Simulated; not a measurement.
## FeSi2 (Linzhiite): parallel and opposed starts

Does FeSi2 (Linzhiite) prefer parallel or opposed moments?

Program: an electronic-structure code. Level of theory: PBEsol; plane-wave spin-polarised DFT, collinear, default PAW files, self-consistent single point. Results are calculated unless marked as measured.

## 1. The structure

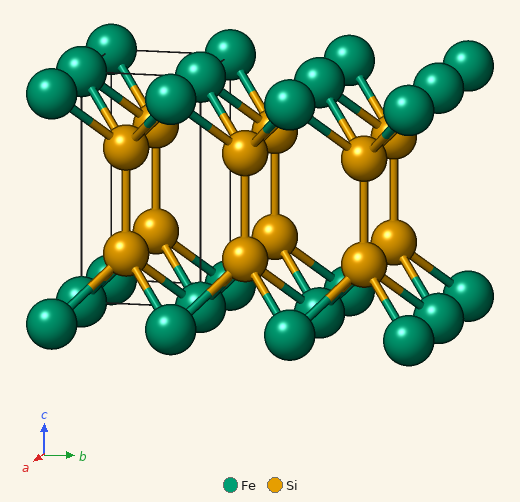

Start, viewed slightly off an axis; iron teal, silicon orange. 2×3×1 cells are drawn. Some periodic images of atoms are drawn too.

## 2. Order 1, typed as ferro +

A self-consistent run from these starting moments shows which magnetic state they lead to.

All moments start parallel, the simplest order.

input.yaml reads:

```yaml
crystal:
  lattice:
    - [2.684, 0.0, 0.0]
    - [0.0, 2.684, 0.0]
    - [0.0, 0.0, 5.128]
  atoms:
    - { symbol: Fe, position: [0.0, 0.0, 0.0], spin: 2.8 }
    - { symbol: Si, position: [0.5, 0.5, 0.27] }
    - { symbol: Si, position: [0.5, 0.5, 0.73] }
magnetization:
  spin_polarized: true
kpoints:
  mp_grid: { grid: [12, 12, 8] }
hamiltonian:
  xc: pbesol
scf:
  occupations: { method: fermi_dirac, width: 0.05 }
  lower_state_search: "off"
checkpoint:
  write: ground.run
  compress: false
  write_wavefunctions: false
  write_every: 100000
```

Run with:

```
$ dft run input.yaml --threads 2 --pin off --max-ram 5120MiB --backend cpu --events-out ev --progress --plain --runs-dir out
```

Numbers of over 12 decimals in the logs are rounded to 6 here.

The program printed:

```text
Engine: dft, aarch64-unknown-linux-gnu
Pseudopotentials: kind: paw
Pseudopotential: Fe, paw, valence charge 16, recommended cutoff 420 eV (normal), Fe.paw
Pseudopotential: Si, paw, valence charge 4, recommended cutoff 420 eV (normal), Si.paw
Functional definition: PBEsol
  exchange = pbesol_x
  correlation = pbesol_c
Crystal: 3 atoms, lattice volume = 36.941 Å³
Basis set: ecut = 420 eV, 741 PW (Γ)
Bands: 18, of which v1, the nominal top of the filled ones, is band 12 counted from 1 (11 counted from 0)
Symmetry: 16 space group operations
Space group: P4/mmm (ITA 123), of the structure as read, at distance tolerance 3.3e-5 Å
Magnetic group: BNS 123.339 (UNI 999), of the structure as read, at distance tolerance 3.3e-5 Å
k-points: 140 of 1152
Non-local potential: Fe, projectors of the file, l = 0: 3, l = 1: 2, l = 2: 3, l = 3: 1
Non-local potential: Si, projectors of the file, l = 0: 2, l = 1: 2, l = 2: 2
PAW form: soft (Blöchl's): semilocal exchange-correlation on the pseudo side does not see the compensation charge
PAW frozen core: Fe, regenerated for the run's functional, and the local potential with it (the file was generated under x = pbe(κ = 0.804, μ = 0.219515), c = pbe(β = 0.066725))
PAW frozen core: Si, regenerated for the run's functional, and the local potential with it (the file was generated under x = pbe(κ = 0.804, μ = 0.219515), c = pbe(β = 0.066725))
PAW one-centre angular grid: Fe, 590 points (default); XC on 64 Gauss nodes
PAW one-centre angular grid: Si, 110 points (default); XC on 64 Gauss nodes
Initial density: superposition of atomic densities (chi_scale 0.1, normalization cell)
Starting moments: Σ|m| = 2.8 μB on 1 of 3 sites
Initial wavefunctions: pseudopotential atomic-orbital guess
Functional: x = pbesol(κ = 0.804, μ = 0.123457), c = pbesol(β = 0.046)
SCF iter   1: F=—  HF=-5693.945205 eV  |F-HF|=—  |Δ(HF+E_count)|=         —  Δρ=1.40e-1 (↑6.33e-2 ↓1.40e-1)  dr2=9.21e0  dr2_m=3.17e0  M=0.919 μB ∫|m|=1.259 μB  β_m=0.30  ethr=3.10e-3  ⟨swp⟩=5.9  Hψ=25451  notcnv=0
preconditioner: auto → none  [metal: Δε(μ)=0.018 eV  Ē_g=9.553 eV  σ=0.050 eV  W_gap=0.09  n_scr=8 (ndim 8)  ℏωp=24.4 eV  f_vac=0.000  D(μ)=0.96/eV (n_scr^D=2)  sad-step TF]
SCF iter   2: F=—  HF=-5693.475176 eV  |F-HF|=—  |Δ(HF+E_count)|=   4.70e-1  Δρ=9.93e-2 (↑9.93e-2 ↓5.47e-2)  dr2=2.01e0  dr2_m=1.73e0  M=0.891 μB ∫|m|=1.254 μB  β_m=0.30  ethr=3.10e-3  ⟨swp⟩=3.3  Hψ=11615  notcnv=0  defer=331
SCF iter   3: F=—  HF=-5693.034172 eV  |F-HF|=—  |Δ(HF+E_count)|=   4.41e-1  Δρ=7.16e-2 (↑7.16e-2 ↓5.44e-2)  dr2=2.45e-1  dr2_m=1.28e0  M=0.694 μB ∫|m|=1.114 μB  β_m=0.30  ethr=3.10e-3  ⟨swp⟩=2.9  Hψ=10434  notcnv=0  defer=341
SCF iter   4: F=—  HF=-5693.083567 eV  |F-HF|=—  |Δ(HF+E_count)|=   4.94e-2  Δρ=5.56e-2 (↑5.56e-2 ↓5.18e-2)  dr2=5.14e-2  dr2_m=9.57e-1  M=0.554 μB ∫|m|=0.969 μB  β_m=0.30  ethr=1.02e-3  ⟨swp⟩=2.6  Hψ=8556  notcnv=0  defer=339
SCF iter   5: F=—  HF=-5693.150308 eV  |F-HF|=—  |Δ(HF+E_count)|=   6.67e-2  Δρ=4.63e-2 (↑4.63e-2 ↓4.49e-2)  dr2=2.39e-3  dr2_m=7.03e-1  M=0.454 μB ∫|m|=0.841 μB  β_m=0.30  ethr=2.14e-4  ⟨swp⟩=2.1  Hψ=8345  notcnv=0  defer=339
SCF iter   6: F=—  HF=-5693.211251 eV  |F-HF|=—  |Δ(HF+E_count)|=   6.09e-2  Δρ=4.04e-2 (↑4.04e-2 ↓3.91e-2)  dr2=1.69e-3  dr2_m=5.33e-1  M=0.365 μB ∫|m|=0.723 μB  β_m=0.30  ethr=9.97e-6  ⟨swp⟩=2.5  Hψ=9660  notcnv=0  defer=333
SCF iter   7: F=—  HF=-5693.255463 eV  |F-HF|=—  |Δ(HF+E_count)|=   4.42e-2  Δρ=3.39e-2 (↑3.32e-2 ↓3.39e-2)  dr2=3.11e-4  dr2_m=3.81e-1  M=0.305 μB ∫|m|=0.629 μB  β_m=0.30  ethr=7.04e-6  ⟨swp⟩=2.5  Hψ=9327  notcnv=0  defer=318
SCF iter   8: F=—  HF=-5693.287578 eV  |F-HF|=—  |Δ(HF+E_count)|=   3.21e-2  Δρ=2.90e-2 (↑2.90e-2 ↓2.79e-2)  dr2=7.86e-4  dr2_m=2.74e-1  M=0.255 μB ∫|m|=0.549 μB  β_m=0.30  ethr=1.30e-6  ⟨swp⟩=2.4  Hψ=9587  notcnv=0  defer=308
SCF iter   9: F=—  HF=-5693.310304 eV  |F-HF|=—  |Δ(HF+E_count)|=   2.27e-2  Δρ=2.47e-2 (↑2.47e-2 ↓2.29e-2)  dr2=2.00e-3  dr2_m=1.91e-1  M=0.223 μB ∫|m|=0.483 μB  β_m=0.30  ethr=1.30e-6  ⟨swp⟩=2.3  Hψ=9113  notcnv=0  defer=302
Mixer restart at iter 9: flushing history
spin-set hold released at iteration 9 (site moments contracting): the magnetisation degrees of freedom join the quasi-Newton model from the next iteration; the mixer history was flushed
[...]
SCF iter  14: F=—  HF=-5693.359478 eV  |F-HF|=—  |Δ(HF+E_count)|=   1.42e-3  Δρ=8.20e-4 (↑8.20e-4 ↓6.93e-4)  dr2=3.88e-5  dr2_m=1.85e-4  M=0.065 μB ∫|m|=0.090 μB  β_m=0.92  ethr=5.33e-8  ⟨swp⟩=3.3  Hψ=10818  notcnv=0  defer=258
SCF iter  15: F=—  HF=-5693.359972 eV  |F-HF|=—  |Δ(HF+E_count)|=   4.94e-4  Δρ=5.99e-4 (↑4.16e-4 ↓5.99e-4)  dr2=4.18e-4  dr2_m=5.67e-5  M=0.037 μB ∫|m|=0.050 μB  β_m=0.70  ethr=5.33e-8  ⟨swp⟩=3.0  Hψ=9962  notcnv=0  defer=258
SCF iter  16: F=—  HF=-5693.359891 eV  |F-HF|=—  |Δ(HF+E_count)|=   8.11e-5  Δρ=3.49e-4 (↑3.42e-4 ↓3.49e-4)  dr2=1.80e-6  dr2_m=4.03e-5  M=0.029 μB ∫|m|=0.040 μB  β_m=0.85  ethr=5.33e-8  ⟨swp⟩=3.0  Hψ=9659  notcnv=0  defer=256
SCF iter  17: F=—  HF=-5693.359955 eV  |F-HF|=—  |Δ(HF+E_count)|=   6.36e-5  Δρ=1.63e-4 (↑1.27e-4 ↓1.63e-4)  dr2=8.39e-7  dr2_m=7.04e-6  M=0.013 μB ∫|m|=0.018 μB  β_m=0.93  ethr=7.49e-9  ⟨swp⟩=3.1  Hψ=9742  notcnv=0  defer=256
SCF iter  18: F=—  HF=-5693.359969 eV  |F-HF|=—  |Δ(HF+E_count)|=   1.40e-5  Δρ=4.66e-5 (↑1.81e-5 ↓4.66e-5)  dr2=3.31e-7  dr2_m=3.41e-7  M=0.003 μB ∫|m|=0.004 μB  β_m=0.96  ethr=3.50e-9  ⟨swp⟩=3.0  Hψ=9557  notcnv=0  defer=256
SCF iter  19: F=—  HF=-5693.359970 eV  |F-HF|=—  |Δ(HF+E_count)|=   1.24e-6  Δρ=7.57e-5 (↑5.05e-5 ↓7.57e-5)  dr2=6.13e-6  dr2_m=5.93e-8  M=-0.001 μB ∫|m|=0.002 μB  β_m=0.57  ethr=1.38e-9  ⟨swp⟩=2.7  Hψ=8946  notcnv=0  defer=256  recentre
SCF iter  20: F=—  HF=-5693.359969 eV  |F-HF|=—  |Δ(HF+E_count)|=   6.00e-7  Δρ=2.00e-5 (↑5.86e-6 ↓2.00e-5)  dr2=1.08e-7  dr2_m=4.94e-8  M=0.001 μB ∫|m|=0.002 μB  β_m=0.56  ethr=1.38e-9  ⟨swp⟩=2.4  Hψ=8512  notcnv=0  defer=256
iter 21 did not close the SCF: its close was put off for a magnetic moment that had not settled (scf_convergence_deferred on its scf_iter line)
SCF iter  21: F=-5693.359969 eV  HF=-5693.359969 eV  |F-HF|=2.00e-9  |Δ(HF+E_count)|=   1.01e-7  Δρ=2.69e-6 (↑7.26e-7 ↓2.69e-6)  dr2=2.44e-9  dr2_m=7.45e-10  M=0.000 μB ∫|m|=0.000 μB  β_m=0.67  ethr=4.17e-10  ⟨swp⟩=2.9  Hψ=10244  notcnv=0
SCF iter  22: F=-5693.359969 eV  HF=-5693.359969 eV  |F-HF|=1.82e-12  |Δ(HF+E_count)|=   1.90e-9  Δρ=2.79e-7 (↑1.68e-7 ↓2.79e-7)  dr2=1.88e-11  dr2_m=1.18e-11  M=0.000 μB ∫|m|=0.000 μB  ethr=1.02e-11  ⟨swp⟩=1.0  Hψ=14356  notcnv=0
WARN: the starting moments were not kept: the SCF closed with an absolute magnetisation of 1.7e-5 μB, where they sum to 2.8 μB in size (1 site). That is at most 0.1 of that sum. Measured as dr2_m measures the in/out step, that magnetisation stands 4.4e-10 eV from none, at or under the dr2_threshold of 1.0e-7 eV: it is no larger than a step whose dr2_m would equal this threshold. The system may hold no moment; this SC [...]
SCF 1 converged in 22 iterations: F = -5693.359969 eV  dr2 = 1.88e-11
  greatest PAW one-centre occupation: 1.001 electrons in one spin orbital (limit 2), on the Fe atom at site 0 (counted from 0), in its partial waves of l = 1
SCF converged after 22 iterations
Magnetization: 0.0000 μB (12.0000 up, 12.0000 down)
Absolute magnetization: 0.0000 μB (∫|ρ↑−ρ↓|, with the PAW one-centre terms)
Spin contamination: 0.0000 ħ² per cell (⟨S²⟩ above its minimum at these occupations)
Per-site moments (μB) at R_I (Å): [(1.4897085035137963e-5, 0.969062), (-5.329536185200948e-7, 0.969062), (-5.329536185136123e-7, 0.969062)]
Free energy (F): -5693.359969 eV
Harris-Foulkes:  -5693.359969 eV  (|F-HF|=1.82e-12)
Internal energy: -5693.350465 eV  (E = F + TS)
E sigma→0 (E₀):  -5693.355217 eV
Entropy (-TS):   -0.009505 eV (-3.168 meV/atom)
Fermi energy:    14.259460 eV
--- Per-component energies (eV) ---
  E_band       = -224.564658
  E_kinetic    = 448.213873
  E_local      = -3524.614227  (includes V_loc(G=0)·N_el)
  E_nonlocal   = 264.058764
  E_hartree    = 1570.403945
  E_xc         = -232.718395
  E_vxc        = -253.415087  (∫ρ·V_xc dr)
  E_paw        = -2330.833344  (= ΣΔE_a)
  E_vpaw       = -299.616353  (= ΣTr[D̂ρ^β])
  E_aug_tail   = 0.000800  (compensation charges beyond the density's cutoff)
  E_ewald      = -1888.104205
  E_core_change = 0.242323  (= ΣΔE_core)
  E_smearing   = -0.009505  (= −TS)
  E_closure    = -0.000000  (closes the sum)
  Σ components = -5693.359969   (vs F -5693.359969, Δ=0.00e0)
```

It took 10 s on 2 threads of Arm Neoverse V2, shared host; peak memory 0.39 GiB; 19 s of CPU time.

The column dr2 measures how far the density is from self-consistency, as an energy; F and HF (Harris–Foulkes) agree once it is small.

The site moment vanishes on all atoms.

The run ends non-magnetic by the rule used here (no moment over 0.15 μB; the largest is 0.000).

## 3. Run 2 (antiferro q=(0,1/2,0) +−)

Wavevectors q are in fractions of the reciprocal vectors of the first cell as typed.

Opposed moments come next; the k mesh has the same density, so that energies compare.

This order needs a doubled cell of 6 atoms.

input.yaml, the sections that differ from step 2:

```yaml
crystal:
  lattice:
    - [2.684, 0.0, 0.0]
    - [0.0, 5.368, 0.0]
    - [0.0, 0.0, 5.128]
  atoms:
    - { symbol: Fe, position: [0.0, 0.0, 0.0], spin: 2.8 }
    - { symbol: Fe, position: [0.0, 0.5, 0.0], spin: -2.8 }
    - { symbol: Si, position: [0.5, 0.25, 0.27] }
    - { symbol: Si, position: [0.5, 0.75, 0.27] }
    - { symbol: Si, position: [0.5, 0.25, 0.73] }
    - { symbol: Si, position: [0.5, 0.75, 0.73] }
kpoints:
  mp_grid: { grid: [12, 6, 8] }
# magnetization, hamiltonian, scf, checkpoint: as in step 2
```

The program printed:

```text
[...]
Crystal: 6 atoms, lattice volume = 73.883 Å³
Basis set: ecut = 420 eV, 1465 PW (Γ)
Bands: 33, of which v1, the nominal top of the filled ones, is band 24 counted from 1 (23 counted from 0)
Symmetry: 8 space group operations
[...]
k-points: 140 of 576
[...]
Starting moments: Σ|m| = 5.6 μB on 2 of 6 sites
Starting magnetic order: antiferromagnet; a translation exchanges its spin sublattices: spin-degenerate at every k-point
[...]
SCF iter   1: F=—  HF=-11387.894759 eV  |F-HF|=—  |Δ(HF+E_count)|=         —  Δρ=1.05e-1 (↑1.05e-1 ↓1.05e-1)  dr2=1.61e1  dr2_m=5.96e0  M=0.000 μB ∫|m|=2.588 μB  β_m=0.30  ethr=3.10e-3  ⟨swp⟩=6.3  Hψ=20542  notcnv=0  defer=15
[...]
spin=Collinear: Kerker preconditioning applied to the charge; magnetization (m = ρ↑ − ρ↓) channel mixes plain (no charge-response kernel on spin).
SCF iter   2: F=—  HF=-11387.062148 eV  |F-HF|=—  |Δ(HF+E_count)|=   8.33e-1  Δρ=8.01e-2 (↑8.01e-2 ↓8.01e-2)  dr2=3.90e0  dr2_m=3.51e0  M=0.000 μB ∫|m|=2.504 μB  β_m=0.30  ethr=3.10e-3  ⟨swp⟩=3.7  Hψ=10047  notcnv=0  defer=304
[...]
SCF iter  22: F=-11386.719939 eV  HF=-11386.719939 eV  |F-HF|=0.00e0  |Δ(HF+E_count)|=  9.28e-11  Δρ=1.16e-7 (↑1.16e-7 ↓1.16e-7)  dr2=1.19e-11  dr2_m=4.68e-12  M=0.000 μB ∫|m|=0.000 μB  ethr=1.00e-12  ⟨swp⟩=1.2  Hψ=12618  notcnv=0
[...]
SCF 1 converged in 22 iterations: F = -11386.719939 eV  dr2 = 1.19e-11
[...]
SCF converged after 22 iterations
Magnetization: 0.0000 μB (24.0000 up, 24.0000 down)
Absolute magnetization: 0.0000 μB (∫|ρ↑−ρ↓|, with the PAW one-centre terms)
[...]
Per-site moments (μB) at R_I (Å): [(-4.449474206881189e-6, 0.969062), (4.449474206881186e-6, 0.969062), (3.2727352247922776e-18, 0.969062), (-3.272523713942244e-18, 0.969062), (2.6341878453438202e-18, 0.969062), (-2.634117695136828e-18, 0.969062)]
Free energy (F): -11386.719939 eV
[...]
Internal energy: -11386.700929 eV  (E = F + TS)
E sigma→0 (E₀):  -11386.710434 eV
Entropy (-TS):   -0.019009 eV (-3.168 meV/atom)
Fermi energy:    14.259461 eV
[...]
```

The job ended after 19 s (2 threads; peak memory 0.63 GiB; 37 s of CPU time).

The site moment vanishes on all atoms.

The run ends non-magnetic by the rule used here (no moment over 0.15 μB; the largest is 0.000).

## 4. Summary of results

```json
{
  "lowest state found": "non-magnetic",
  "starts that kept a moment": "0 of 2"
}
```

What this shows: None of the 2 starts keeps a moment, so these runs find no magnetism at this level; orders in larger cells may still exist. The runs' energies spread over under 0.001 meV an atom.

Caveats: Only free energies at a smearing of 0.05 eV are compared; with states at the Fermi level the differences shift at zero width. Only 1 distinct end states were reached, which is no proof of the ground state: further patterns and wavevectors are not in the ranking. The cell is a database entry; whether it is the phase that this substance takes at low temperature was not checked, so the results belong to this structure alone. The program's own search for lower states was off in the run that this rests on.

[Logs and program files are shortened in this print: banners, set-up blocks, solver, clock and traceback lines can be left out without a mark of their own.]

[Logs are printed without paths, hosts, clocks, repeated set-up lines and the standing remarks that a program may print on its own settings, such as how far it seeks lower states.]

[Hosts, paths, dates, database ids (printed as entryN), source tags and the programs' standing remarks are cut or masked in the printed files.]

[Where a cell is said to come from a database of computed structures, the database is the Materials Project.]
